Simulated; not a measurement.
**SrO: single-point calculation**

- system: SrO (Fm-3m, 2 atoms in the cell)
- method: DFT, PBE, all-electron LAPW, no spin polarisation

The structure derives from an entry of the Crystallography Open Database. Figures and captions count atoms from 1; the log counts them from 0 in places.

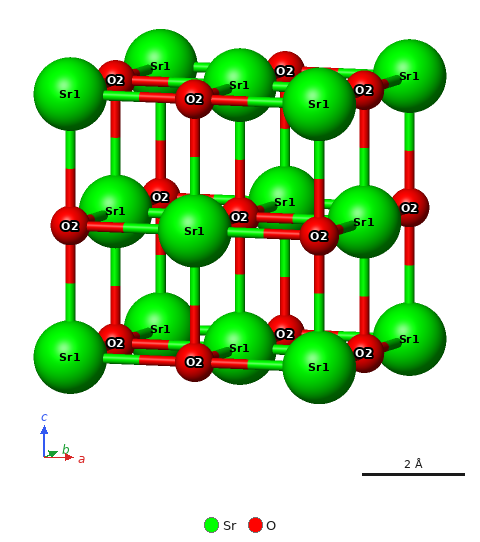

*The input geometry (ball-and-stick view of the cell 4 times as large as that of the calculation, set on its symmetry axes, seen slightly off an axis; atoms are numbered from 1 in the order of the input).*

### Input file
```yaml
crystal:
  lattice:
    - [0.0, 2.6119353577, 2.6119353577]
    - [2.6119353577, 0.0, 2.6119353577]
    - [2.6119353577, 2.6119353577, 0.0]
  atoms:
    - { symbol: Sr, position: [0.0, 0.0, 0.0] }
    - { symbol: O, position: [0.5, 0.5, 0.5] }
kpoints:
  mp_grid: { grid: [6, 6, 6] }
scf:
  occupations: { method: fermi_dirac, width: 0.02 }
hamiltonian:
  xc: pbe
  pseudopotentials: { kind: all_electron, lapw: { basis_error: 0.00025 } }
output:
  forces: true
  stress: true
  eigenvalues: true
```

Hardware: 1 thread of an Arm (aarch64) CPU, shared host.

Run as:
```bash
dft run input.yaml --threads 1 --pin off --max-ram 2048MiB --backend cpu --events-out ev --progress --plain --runs-dir out
```

### What the program printed
```
LAPW: plane waves up to 8.017 Å⁻¹, error target 2.5e-4 eV per atom; small_component_spin mean_spin; O in spheres of 1.271 Å, 6 of its electrons in bands, Dirac shells []; Sr in spheres of 1.340 Å, 28 of its electrons in bands, Dirac shells [] (how accurate: hamiltonian.pseudopotentials.lapw.basis_error, Limitations)
Engine: dft, aarch64-unknown-linux-gnu
Pseudopotentials: kind: all_electron
Pseudopotential: Sr, LAPW, valence charge 28, lapw/all_electron/scalar/gaussian/Sr, Koelling and Harmon's equation, gaussian nucleus
Pseudopotential: O, LAPW, valence charge 6, lapw/all_electron/scalar/gaussian/O, Koelling and Harmon's equation, gaussian nucleus
Functional definition: PBE
  parameter kappa = 0.804
  parameter beta = 0.06672455060314922
  exchange = pbe_x(kappa = kappa, mu = beta*pi^2/3)
  correlation = pbe_c(beta = beta)
Crystal: 2 atoms, lattice volume = 35.638 Å³
Basis set: ecut = 244.8563846405707 eV, 331 PW (Γ), exchange–correlation at level 2
Bands: 21, of which v1, the nominal top of the filled ones, is band 17 counted from 1 (16 counted from 0)
Symmetry: 48 space group operations
Space group: Fm-3m (ITA 225), of the structure as read, at distance tolerance 3.3e-5 Å
k-points: 16 of 216
Non-local potential: Sr, projectors of the file, none
Non-local potential: O, projectors of the file, none
Initial density: superposition of atomic densities (chi_scale 0.1, normalization cell, long waves kept (reshape's long-wave potential 0.00 eV rms))
Initial wavefunctions: plane waves of lowest kinetic energy (no species holds an atomic orbital)
Functional: x = pbe(κ = 0.804, μ = 0.2195149727645171), c = pbe(β = 0.06672455060314922)
iter 1 solved again at ethr=7.66e-3 eV; its pass at ethr=1.00e-1 eV (dr2=2.60e0 eV) is discarded
SCF iter   1: F=—  HF=-88572.586009 eV  |F-HF|=—  |Δ(HF+E_count)|=         —  Δρ=6.82e-2  dr2=2.60e0  ethr=7.66e-3  ⟨swp⟩=2.0  Hψ=2071  notcnv=0
preconditioner: auto → none  [insulator: Δε(μ)=6.197 eV  Ē_g=17.155 eV  σ=0.020 eV  W_gap=1.00  n_scr=14 (ndim 8)  ℏωp=23.3 eV  f_vac=0.000  D(μ)=0.00/eV (n_scr^D=0)  ε∞_Penn≈2.8]
SCF iter   2: F=—  HF=-88572.011408 eV  |F-HF|=—  |Δ(HF+E_count)|=   5.75e-1  Δρ=3.87e-2  dr2=7.89e-1  ethr=7.65e-3  ⟨swp⟩=3.0  Hψ=1054  notcnv=0
SCF iter   3: F=—  HF=-88570.484741 eV  |F-HF|=—  |Δ(HF+E_count)|=    1.53e0  Δρ=1.87e-2  dr2=1.97e-1  ethr=2.32e-3  ⟨swp⟩=3.0  Hψ=1050  notcnv=0
SCF iter   4: F=—  HF=-88570.569981 eV  |F-HF|=—  |Δ(HF+E_count)|=         —  Δρ=1.91e-2  dr2=2.13e-1  ethr=5.80e-4  ⟨swp⟩=3.0  Hψ=1138  notcnv=0
the basis was enlarged: its passes take 141.3 KiB over the memory plan, 1 of 1 planned eigensolver slots
SCF iter   5: F=—  HF=-88570.467642 eV  |F-HF|=—  |Δ(HF+E_count)|=   1.02e-1  Δρ=6.49e-3  dr2=2.47e-2  ethr=5.80e-4  ⟨swp⟩=2.4  Hψ=966  notcnv=0
iter 6 solved again at ethr=2.55e-7 eV; its pass at ethr=7.25e-5 eV (dr2=8.67e-5 eV) is discarded
SCF iter   6: F=—  HF=-88570.454166 eV  |F-HF|=—  |Δ(HF+E_count)|=   1.35e-2  Δρ=3.80e-4  dr2=8.69e-5  ethr=2.55e-7  ⟨swp⟩=2.4  Hψ=1722  notcnv=0
SCF iter   7: F=—  HF=-88570.454083 eV  |F-HF|=—  |Δ(HF+E_count)|=   8.34e-5  Δρ=1.03e-4  dr2=6.28e-6  ethr=2.55e-7  ⟨swp⟩=2.0  Hψ=960  notcnv=0
SCF iter   8: F=-88570.454089 eV  HF=-88570.454089 eV  |F-HF|=5.14e-8  |Δ(HF+E_count)|=   6.29e-6  Δρ=9.62e-6  dr2=4.97e-8  ethr=1.85e-8  ⟨swp⟩=2.0  Hψ=960  notcnv=0
SCF 1 converged in 8 iterations: F = -88570.454089 eV  dr2 = 4.97e-8
```

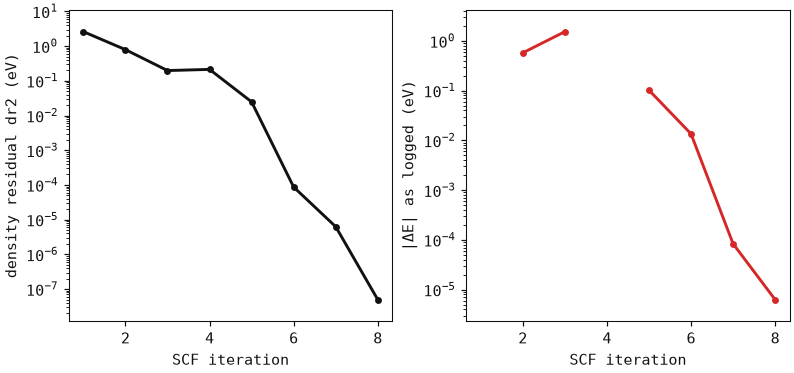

*Convergence of the self-consistent field: density residual dr2 and size of the energy change against the SCF iteration.*

The residual falls almost steadily, with no more than small rises.

```
SCF converged after 8 iterations
Free energy (F): -88570.454089 eV
Harris-Foulkes:  -88570.454089 eV  (|F-HF|=5.14e-8)
Internal energy: -88570.454089 eV  (E = F + TS)
E sigma→0 (E₀):  -88570.454089 eV
Fermi energy:    10.497683 eV
--- Per-component energies (eV) ---
  E_band       = -3211.735428
  E_kinetic    = 91133.069708
  E_xc         = -3097.908072
  E_electrostatic = -176605.615725  (all electrons and nuclei)
  E_smearing   = -0.000000  (= −TS)
  E_closure    = 0.000000  (closes the sum)
  E_atoms      = -88558.394032  (free atoms, spherical and without spin; not in F)
  Σ components = -88570.454089   (vs F -88570.454089, Δ=0.00e0)
  Basis errors (estimates in eV, not in F): energy 9.5e-5 per atom: plane waves 8.8e-5 (6.7e-5 summed), levels above the bands 5.8e-144, relativity 1.7e-8, radial functions 7.6e-6, core shells 1.4e-8; eigenvalues (radial functions only) 1.7e-6; not estimated: angular momenta, meshes, grids; target (lapw.basis_error) 2.5e-4; muffin-tin radii O 1.271 Å, Sr 1.340 Å
--- Forces (eV/Å), atoms counted from 1 ---
  atom   1  Sr    -0.00000000     0.00000000     0.00000000
  atom   2  O      0.00000000    -0.00000000     0.00000000
  max |Σ_I F_I| component: 2.47e-30 eV/Å
--- Stress (GPa, compression-positive) ---
       -1.355532       0.000000       0.000000
        0.000000      -1.355532      -0.000000
        0.000000      -0.000000      -1.355532
  P = ⅓ Tr σ = -1.3555 GPa (-13.555 kbar)
--- Band table (eV; the first three rows and the last of 16) ---
  k-point 0: bands = ["-316.0923", "-238.4618", "-238.4618", "-238.4618", "-110.4070", "-110.4070", "-110.4070", "-110.4029", "-110.4029", "-23.6497", "-6.1709", "-5.3335", "-5.3335", "-5.3335", "8.8328", "8.8328", "8.8328", "12.5081", "14.9804", "14.9804", "14.9804"]
  k-point 1: bands = ["-316.0923", "-238.4618", "-238.4618", "-238.4618", "-110.4070", "-110.4070", "-110.4070", "-110.4029", "-110.4029", "-23.6221", "-6.7205", "-5.3522", "-5.3522", "-4.8552", "8.1402", "8.5395", "8.5395", "13.6292", "14.7655", "15.4809", "15.4809"]
  k-point 2: bands = ["-316.0923", "-238.4618", "-238.4618", "-238.4618", "-110.4070", "-110.4070", "-110.4070", "-110.4029", "-110.4029", "-23.5660", "-7.3590", "-5.3890", "-5.3890", "-4.3601", "7.1709", "8.0326", "8.0326", "14.8885", "15.7227", "16.6935", "16.6935"]
  k-point 15: bands = ["-316.0923", "-238.4618", "-238.4618", "-238.4618", "-110.4070", "-110.4070", "-110.4070", "-110.4029", "-110.4029", "-23.5040", "-6.7095", "-6.0374", "-5.7823", "-4.9146", "8.0081", "8.3387", "8.4829", "13.4527", "16.2052", "16.9779", "19.4923"]
```

### Key numbers

| quantity | value |
| --- | --- |
| outcome | converged |
| space group (tolerance 0.01 Å) | Fm-3m (225) |
| electrons in bands (core shells apart) | 34 |
| free energy | −88570.4541 eV |
| Fermi energy | 10.498 eV |
| gap on the k-point mesh | 3.33 eV |
| pressure | −1.36 GPa |
| largest force (length of the vector) | under 0.001 eV/Å |
| wall time | 3.8 s |
| peak memory | 0.29 GiB |

### Remarks

Settings chosen away from the usual ones: kpoints.mp_grid.grid = [6, 6, 6]. These settings are looser than, or depart from, a standard set-up, so the numbers are not reference values for this system.
